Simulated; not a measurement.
# C3H8SSi: molecular dynamics (part 1 of 2)

C3H8SSi, SMILES C=CCS[SiH3], computed with RKS revPBE-d3bj/def2-SVP.

The geometry comes from this level: PBE0-D4/def2-TZVP. Figures and captions count atoms from 1; the log counts them from 0 in places.

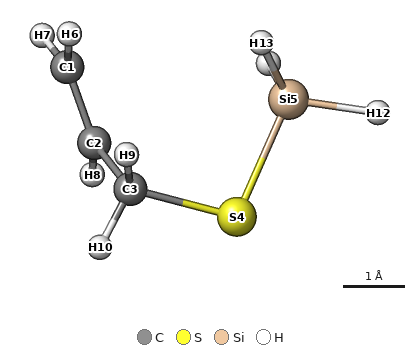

Fig. 1: The input geometry (ball-and-stick view, seen at a tilt; atoms are numbered from 1 in the order of the input). Bond lengths as drawn: C–C 1.33 to 1.48 Å, C–H 1.08 to 1.09 Å, C–S 1.83 Å, H–Si 1.48 to 1.49 Å and S–Si 2.13 Å.

**The input**
```yaml
crystal:
  periodic: [false, false, false]
  atoms:
    - {symbol: C, position_ang: [-1.455552, -0.720521, 0.977493]}
    - {symbol: C, position_ang: [-0.263193, -1.160192, 0.597743]}
    - {symbol: C, position_ang: [1.008535, -0.441530, 0.864860]}
    - {symbol: S, position_ang: [1.860188, 0.072401, -0.675549]}
    - {symbol: Si, position_ang: [0.343423, 1.277319, -1.564232]}
    - {symbol: H, position_ang: [-1.567101, 0.205045, 1.533708]}
    - {symbol: H, position_ang: [-2.360410, -1.270054, 0.747104]}
    - {symbol: H, position_ang: [-0.179102, -2.083125, 0.029582]}
    - {symbol: H, position_ang: [0.845305, 0.436407, 1.492243]}
    - {symbol: H, position_ang: [1.733810, -1.089064, 1.363728]}
    - {symbol: H, position_ang: [-0.772054, 0.493052, -2.150844]}
    - {symbol: H, position_ang: [1.039001, 2.023725, -2.642410]}
    - {symbol: H, position_ang: [-0.212450, 2.221736, -0.558626]}
basis:
  gaussian: {orbitals: def2-SVP}
hamiltonian: {xc: {name: revPBE}, dispersion: d3bj}
md: {timestep: 1 fs, n_steps: 20, ensemble: nvt_langevin, temperature: 300, initial_velocities: maxwell_boltzmann, friction: 0.01, seed: 110}
```

Run as:
```bash
dft run in.yaml --threads 4 --pin off --events-out ev --progress --plain --max-ram 10444MiB
```

**The program's output**
```
Functional definition: revPBE
  name "revPBE"
  cite "Zhang & Yang, Phys. Rev. Lett. 80, 890 (1998) doi:10.1103/PhysRevLett.80.890"
  cite "Perdew, Burke & Ernzerhof, Phys. Rev. Lett. 77, 3865 (1996) doi:10.1103/PhysRevLett.77.3865"
  parameter kappa = 1.245
  parameter beta = 0.06672455060314922
  exchange = pbe_x(kappa = kappa, mu = beta*pi^2/3)
  correlation = pbe_c(beta = beta)
1339 factors; their error is unknown
mean field evaluation 1: about -21932.8938 eV, gradient 5.5e1 eV
mean field evaluation 2: about -21920.3209 eV, gradient 8.5e1 eV
mean field evaluation 4: about -21941.3181 eV, gradient 5.9e0 eV
mean field evaluation 8: about -21941.4132 eV, gradient 1.6e-1 eV
mean field evaluation 16: about -21941.3269 eV, gradient 8.3e-4 eV
mean field -21941.32689939 eV, -806.3288911872 hartree, gradient 3.5e-5 eV, S^2 0.000000; 0 other end points of the search recorded, 0 dependent functions left out
the calculation of the forces begins
reference -21941.32694576 eV, -806.3288928912 hartree; 28, 28 occupied and 90, 90 virtual orbitals, 1339 factors
md step     0: t =     0.00 fs  T =   276.9 K  F+E_penalty+E_count = -21942.16684755 eV  E_kin = 0.465336 eV  (29 SCF iters)
these checks for a lower state are left out or cut short: starts, cluster_reference, orbital_swaps, neighbouring_geometries, increment
1339 factors; their error is unknown
mean field -21941.30569396 eV, -806.3281119020 hartree, gradient 2.7e-5 eV, S^2 0.000000; 0 other end points of the search recorded, 0 dependent functions left out
[... from here on the field's lines of each further geometry are left out, up to the last ...]
md step     1: t =     1.00 fs  T =   269.6 K  F+E_penalty+E_count = -21942.14618728 eV  E_kin = 0.453001 eV  (31 SCF iters, 3 dispersion substeps)
md step     2: t =     2.00 fs  T =   246.0 K  F+E_penalty+E_count = -21942.10648964 eV  E_kin = 0.413367 eV  (31 SCF iters, 3 dispersion substeps)
md step     3: t =     3.00 fs  T =   224.9 K  F+E_penalty+E_count = -21942.05308122 eV  E_kin = 0.377862 eV  (31 SCF iters, 3 dispersion substeps)
md step     4: t =     4.00 fs  T =   210.4 K  F+E_penalty+E_count = -21942.00957169 eV  E_kin = 0.353520 eV  (31 SCF iters, 3 dispersion substeps)
md step     5: t =     5.00 fs  T =   179.7 K  F+E_penalty+E_count = -21941.98141267 eV  E_kin = 0.301942 eV  (32 SCF iters, 3 dispersion substeps)
md step     6: t =     6.00 fs  T =   171.0 K  F+E_penalty+E_count = -21941.95545809 eV  E_kin = 0.287351 eV  (32 SCF iters, 3 dispersion substeps)
md step     7: t =     7.00 fs  T =   165.0 K  F+E_penalty+E_count = -21941.92134704 eV  E_kin = 0.277271 eV  (32 SCF iters, 3 dispersion substeps)
md step     8: t =     8.00 fs  T =   128.0 K  F+E_penalty+E_count = -21941.87512327 eV  E_kin = 0.215020 eV  (33 SCF iters, 3 dispersion substeps)
md step     9: t =     9.00 fs  T =   107.2 K  F+E_penalty+E_count = -21941.82835654 eV  E_kin = 0.180158 eV  (33 SCF iters, 3 dispersion substeps)
md step    10: t =    10.00 fs  T =   111.4 K  F+E_penalty+E_count = -21941.81014628 eV  E_kin = 0.187208 eV  (33 SCF iters, 3 dispersion substeps)
md step    11: t =    11.00 fs  T =   124.4 K  F+E_penalty+E_count = -21941.82186519 eV  E_kin = 0.209097 eV  (33 SCF iters, 3 dispersion substeps)
md step    12: t =    12.00 fs  T =   146.2 K  F+E_penalty+E_count = -21941.85014207 eV  E_kin = 0.245683 eV  (33 SCF iters, 3 dispersion substeps)
md step    13: t =    13.00 fs  T =   190.6 K  F+E_penalty+E_count = -21941.88206920 eV  E_kin = 0.320209 eV  (33 SCF iters, 3 dispersion substeps)
md step    14: t =    14.00 fs  T =   217.1 K  F+E_penalty+E_count = -21941.89799006 eV  E_kin = 0.364756 eV  (33 SCF iters, 3 dispersion substeps)
md step    15: t =    15.00 fs  T =   216.2 K  F+E_penalty+E_count = -21941.90074154 eV  E_kin = 0.363359 eV  (32 SCF iters, 3 dispersion substeps)
md step    16: t =    16.00 fs  T =   214.3 K  F+E_penalty+E_count = -21941.90198023 eV  E_kin = 0.360136 eV  (32 SCF iters, 3 dispersion substeps)
md step    17: t =    17.00 fs  T =   233.4 K  F+E_penalty+E_count = -21941.91276784 eV  E_kin = 0.392160 eV  (33 SCF iters, 3 dispersion substeps)
md step    18: t =    18.00 fs  T =   266.5 K  F+E_penalty+E_count = -21941.92667099 eV  E_kin = 0.447892 eV  (31 SCF iters, 3 dispersion substeps)
md step    19: t =    19.00 fs  T =   262.0 K  F+E_penalty+E_count = -21941.92927128 eV  E_kin = 0.440230 eV  (32 SCF iters, 3 dispersion substeps)
the calculation of the forces begins
reference -21941.09303889 eV, -806.3202969723 hartree; 28, 28 occupied and 90, 90 virtual orbitals, 1339 factors
1339 factors; their error is unknown
mean field evaluation 192: about -21941.1814 eV, gradient 3.7e-2 eV
mean field -21941.09299208 eV, -806.3202952520 hartree, gradient 1.9e-5 eV, S^2 0.000000; 1 other end points of the search recorded, 0 dependent functions left out
the calculation of the forces begins
reference -21941.09303889 eV, -806.3202969723 hartree; 28, 28 occupied and 90, 90 virtual orbitals, 1339 factors
md step    20: t =    20.00 fs  T =   247.2 K  F+E_penalty+E_count = -21941.93064982 eV  E_kin = 0.415349 eV  (31 SCF iters, 3 dispersion substeps)
```

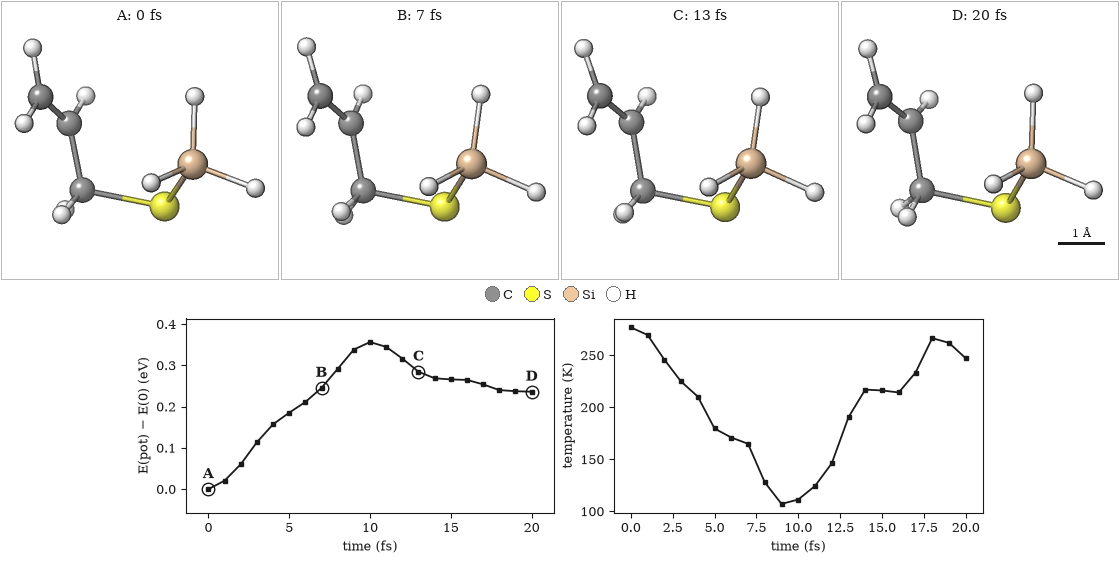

Fig. 2: Frames of the molecular dynamics (ball-and-stick, seen at a tilt) above the curves, on which the letters mark them. The trajectory kept here has 21 frames over 20 fs. The temperature starts at 277 K, ranges from 107 to 277 K and averages 203 K over the second half. The potential energy ends 0.236 eV above its first value. After an unweighted best fit of the last frame on the first, the root-mean-square displacement is 0.10 Å, and H11 has moved furthest (0.17 Å).

```
Total energy: -21941.93069663 eV, -806.3510803264 hartree
Atom 0 at    -1.458708    -0.749880     0.968878 Å, force     0.309197     0.015934    -0.265812 eV/Å
Atom 1 at    -0.259766    -1.197559     0.532433 Å, force     0.454137     2.756463     1.746484 eV/Å
Atom 2 at     1.000483    -0.397883     0.888340 Å, force    -0.282409    -0.172494    -0.466434 eV/Å
Atom 3 at     1.932132     0.117554    -0.651086 Å, force    -0.217327    -0.262480     0.037493 eV/Å
Atom 4 at     0.335429     1.302619    -1.503400 Å, force     0.081157    -0.837297    -1.071599 eV/Å
Atom 5 at    -1.583653     0.218941     1.490776 Å, force     0.289969    -0.195373     0.027931 eV/Å
Atom 6 at    -2.381585    -1.287087     0.807388 Å, force    -0.642924    -0.488925    -0.277300 eV/Å
Atom 7 at    -0.022494    -2.061262    -0.034788 Å, force    -0.214107    -1.450366    -0.772906 eV/Å
Atom 8 at     0.855496     0.566664     1.428887 Å, force    -0.359892    -0.518108     0.200410 eV/Å
Atom 9 at     1.654927    -1.067671     1.474697 Å, force     0.380921     0.118041     0.030348 eV/Å
Atom 10 at    -0.889527     0.615676    -2.146217 Å, force     0.611763     0.071408     0.245614 eV/Å
Atom 11 at     1.124492     2.028232    -2.531044 Å, force    -0.008801     0.210271    -0.382064 eV/Å
Atom 12 at    -0.186413     2.255560    -0.556222 Å, force    -0.401685     0.752926     0.947835 eV/Å
Dipole moment:    -0.235056    -0.074118     0.242585 e Å
```

**Trajectory as extended XYZ (Å, eV, eV/Å), 21 frames, from step=0 to step=20**
```
13
Properties=species:S:1:pos:R:3:forces:R:3 step=0 time_fs=0.0 energy=-21942.16685 temperature=276.9
C    -1.4556   -0.7205    0.9775   -0.6683   0.2180   0.1817
C    -0.2632   -1.1602    0.5977    0.6778  -0.1885  -0.0836
C     1.0085   -0.4415    0.8649   -0.0985  -0.0619  -0.0707
S     1.8602    0.0724   -0.6755    0.7024  -0.1121  -0.2923
Si    0.3434    1.2773   -1.5642   -0.1309   0.0649  -0.0507
H    -1.5671    0.2050    1.5337   -0.0771   0.5204   0.3095
H    -2.3604   -1.2701    0.7471   -0.5386  -0.3046  -0.1323
H    -0.1791   -2.0831    0.0296    0.0666  -0.5048  -0.3216
H     0.8453    0.4364    1.4922   -0.0669   0.4619   0.3673
H     1.7338   -1.0891    1.3637    0.3970  -0.3238   0.2627
H    -0.7721    0.4931   -2.1508   -0.2796  -0.1630  -0.1449
H     1.0390    2.0237   -2.6424    0.1552   0.1666  -0.2430
H    -0.2124    2.2217   -0.5586   -0.1392   0.2271   0.2179
13
Properties=species:S:1:pos:R:3:forces:R:3 step=1 time_fs=1.0 energy=-21942.14619 temperature=269.6
C    -1.4551   -0.7250    0.9744   -0.9705   0.2394   0.2473
C    -0.2662   -1.1562    0.5920    1.0485  -0.9136  -0.4067
C     1.0111   -0.4396    0.8599   -0.2646   0.0198   0.1145
S     1.8617    0.0740   -0.6745    0.6810  -0.1077  -0.2846
Si    0.3409    1.2785   -1.5602   -0.1738  -0.4428  -0.2321
H    -1.5500    0.1978    1.5301   -0.1665   0.6700   0.3899
H    -2.3673   -1.2771    0.7616   -0.3978  -0.2287  -0.1216
H    -0.1942   -2.1025    0.0312    0.1144  -0.0392  -0.0947
H     0.8292    0.4344    1.4963   -0.0187   0.4009   0.2278
H     1.7385   -1.0704    1.3793    0.3324  -0.3762   0.2015
H    -0.7726    0.4849   -2.1767   -0.1150   0.0077   0.0117
H     1.0696    1.9790   -2.6306    0.2121   0.3562  -0.4069
H    -0.1915    2.2115   -0.5537   -0.2814   0.4142   0.3538
13
Properties=species:S:1:pos:R:3:forces:R:3 step=2 time_fs=2.0 energy=-21942.10649 temperature=246.0
C    -1.4558   -0.7288    0.9717   -1.2840   0.3071   0.3449
C    -0.2682   -1.1521    0.5862    1.2933  -1.6774  -0.7121
C     1.0144   -0.4373    0.8547   -0.3015   0.0419   0.4545
S     1.8639    0.0756   -0.6735    0.6474  -0.0882  -0.2874
Si    0.3380    1.2801   -1.5559   -0.1531  -0.8140  -0.4778
H    -1.5352    0.1963    1.5296   -0.2339   0.6291   0.3579
H    -2.3783   -1.2860    0.7742   -0.1314  -0.0722  -0.0834
H    -0.2061   -2.1258    0.0312    0.1497   0.5169   0.1650
H     0.8114    0.4346    1.5013    0.0619   0.2715   0.0447
H     1.7497   -1.0544    1.3962    0.1091  -0.2961   0.0410
H    -0.7732    0.4791   -2.2025    0.0269   0.1601   0.1639
H     1.1009    1.9402   -2.6229    0.2071   0.4644  -0.4658
H    -0.1728    2.2065   -0.5483   -0.3914   0.5568   0.4545
13
Properties=species:S:1:pos:R:3:forces:R:3 step=3 time_fs=3.0 energy=-21942.05308 temperature=224.9
C    -1.4576   -0.7320    0.9698   -1.3693   0.3490   0.3951
C    -0.2679   -1.1483    0.5794    1.2672  -2.2119  -0.8247
C     1.0180   -0.4356    0.8508   -0.2624   0.0280   0.7856
S     1.8664    0.0772   -0.6726    0.6102  -0.0631  -0.2937
Si    0.3352    1.2818   -1.5515   -0.0672  -1.0116  -0.7285
H    -1.5205    0.1988    1.5280   -0.3031   0.5218   0.2975
H    -2.3893   -1.2957    0.7869    0.1321   0.0924  -0.0505
H    -0.2162   -2.1450    0.0328    0.1993   0.9092   0.3181
H     0.7943    0.4352    1.5046    0.1488   0.1556  -0.1081
H     1.7645   -1.0410    1.4120   -0.1648  -0.1751  -0.1464
H    -0.7735    0.4769   -2.2261    0.1343   0.2811   0.2932
H     1.1346    1.9078   -2.6181    0.1243   0.5001  -0.4159
H    -0.1582    2.2047   -0.5388   -0.4494   0.6245   0.4784
13
Properties=species:S:1:pos:R:3:forces:R:3 step=4 time_fs=4.0 energy=-21942.00957 temperature=210.4
C    -1.4602   -0.7346    0.9689   -1.2746   0.3674   0.4093
C    -0.2654   -1.1452    0.5720    1.0002  -2.3737  -0.6967
C     1.0215   -0.4340    0.8487   -0.2083   0.0040   0.9890
S     1.8692    0.0790   -0.6716    0.5653  -0.0387  -0.2956
Si    0.3327    1.2833   -1.5468    0.0496  -0.9968  -0.8958
H    -1.5074    0.2044    1.5271   -0.3682   0.3372   0.2012
H    -2.4009   -1.3072    0.7999    0.4097   0.2749  -0.0224
H    -0.2227   -2.1527    0.0377    0.2551   0.9990   0.3085
H     0.7801    0.4363    1.5039    0.2165   0.0994  -0.1848
H     1.7792   -1.0286    1.4247   -0.3942  -0.0870  -0.2882
H    -0.7723    0.4786   -2.2484    0.2049   0.3668   0.3967
H     1.1720    1.8801   -2.6148   -0.0292   0.4884  -0.2812
H    -0.1511    2.2076   -0.5225   -0.4269   0.5591   0.3601
13
Properties=species:S:1:pos:R:3:forces:R:3 step=5 time_fs=5.0 energy=-21941.98141 temperature=179.7
C    -1.4634   -0.7375    0.9685   -1.0344   0.5267   0.4845
C    -0.2622   -1.1441    0.5644    0.6392  -2.1964  -0.3966
C     1.0240   -0.4323    0.8488   -0.1605  -0.0609   1.0215
S     1.8718    0.0808   -0.6704    0.5115  -0.0198  -0.2861
Si    0.3301    1.2845   -1.5420    0.2470  -0.8056  -1.0109
H    -1.4979    0.2139    1.5298   -0.4089  -0.0010   0.0173
H    -2.4109   -1.3167    0.8128    0.6049   0.4048  -0.0183
H    -0.2238   -2.1501    0.0440    0.2949   0.8249   0.1751
H     0.7687    0.4375    1.4988    0.2489   0.1258  -0.1682
H     1.7911   -1.0175    1.4334   -0.5503  -0.0420  -0.3637
H    -0.7686    0.4863   -2.2669    0.2134   0.3943   0.4531
H     1.2112    1.8590   -2.6137   -0.2467   0.4322  -0.0762
H    -0.1493    2.2156   -0.5047   -0.3590   0.4170   0.1683
13
Properties=species:S:1:pos:R:3:forces:R:3 step=6 time_fs=6.0 energy=-21941.95546 temperature=171.0
C    -1.4669   -0.7406    0.9680   -0.6399   0.7708   0.5795
C    -0.2589   -1.1441    0.5577    0.2675  -1.7786  -0.0047
C     1.0258   -0.4313    0.8501   -0.1946  -0.0558   0.9095
S     1.8744    0.0831   -0.6688    0.4525  -0.0046  -0.2820
Si    0.3275    1.2854   -1.5372    0.4760  -0.5288  -1.0805
H    -1.4919    0.2241    1.5312   -0.4315  -0.3335  -0.1568
H    -2.4160   -1.3225    0.8283    0.6329   0.4220  -0.0568
H    -0.2209   -2.1396    0.0510    0.3206   0.4333  -0.0463
H     0.7610    0.4390    1.4912    0.2564   0.1789  -0.1069
H     1.7980   -1.0067    1.4361   -0.5754  -0.0853  -0.3316
H    -0.7657    0.4975   -2.2804    0.1979   0.3901   0.4777
H     1.2498    1.8446   -2.6140   -0.4944   0.3540   0.1517
H    -0.1518    2.2268   -0.4866   -0.2679   0.2374  -0.0528
```

The run behind this (13 atoms in its input) took 25 s (wall time) on 4 threads of Arm Neoverse V2. The host was shared, so the time is rough. The program was a development build.
